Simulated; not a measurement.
System: Pt.

```xyz
2
Lattice="1.3965 2.4188 0.0000 0.0000 0.0000 -4.8412 -2.7930 0.0000 0.0000" Properties=species:S:1:pos:R:3 pbc="T T T"
Pt   -1.5919    0.8063   -1.2103
Pt    0.1954    1.6126   -3.6309
```

Space group P2₁/m; a structure from a database of computed crystals, not necessarily the ambient phase; changed on purpose from its base cell (mode 1 frozen in at -0.193 Å, equal normal strain along x, y and z +0.0125); computed pressure about −7 GPa in this cell.

Level of theory: DFT PBE, scalar-relativistic, plane waves, PAW.

> What will maps of the valence pseudo-density and electron localisation function show?

Pt–Pt (2.74 Å): ρ is about 0.4 e/Å³ halfway; the ELF is about 0.30 at the midpoint; no shared electron pair shows on this line.
Pt–Pt (2.79 Å): the density is about 0.36 e/Å³ at the midpoint; the ELF is about 0.30 at the midpoint (no localised pair shows between them).
Pt–Pt (2.93 Å): ρ at the midpoint is about 0.28 e/Å³; the ELF is about 0.25 at the midpoint: no shared electron pair shows on this line.

> Metal or insulator at this level of theory?

It is metallic or semimetallic at this level of theory: no gap opens.

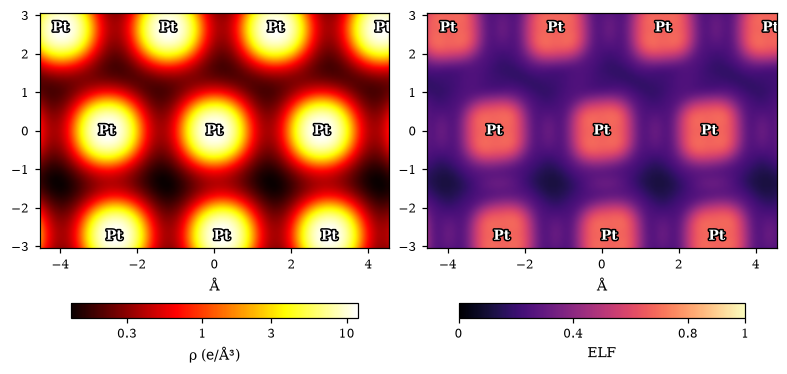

Computed valence pseudo-density and electron localisation function on the (011) plane of the conventional cell, in this order. 

In a PAW calculation such maps are meaningful between the atoms, not at the nuclei.

Time and hardware: the PBE single point behind this (2 atoms in its input) took 40 s of wall time on one thread of Arm Neoverse V1. Launch command: `dft run input.yaml --threads 1 --pin off --max-ram 2048MiB --backend cpu --events-out ev --progress --plain --runs-dir out`. The host was shared, and the program was a development build.
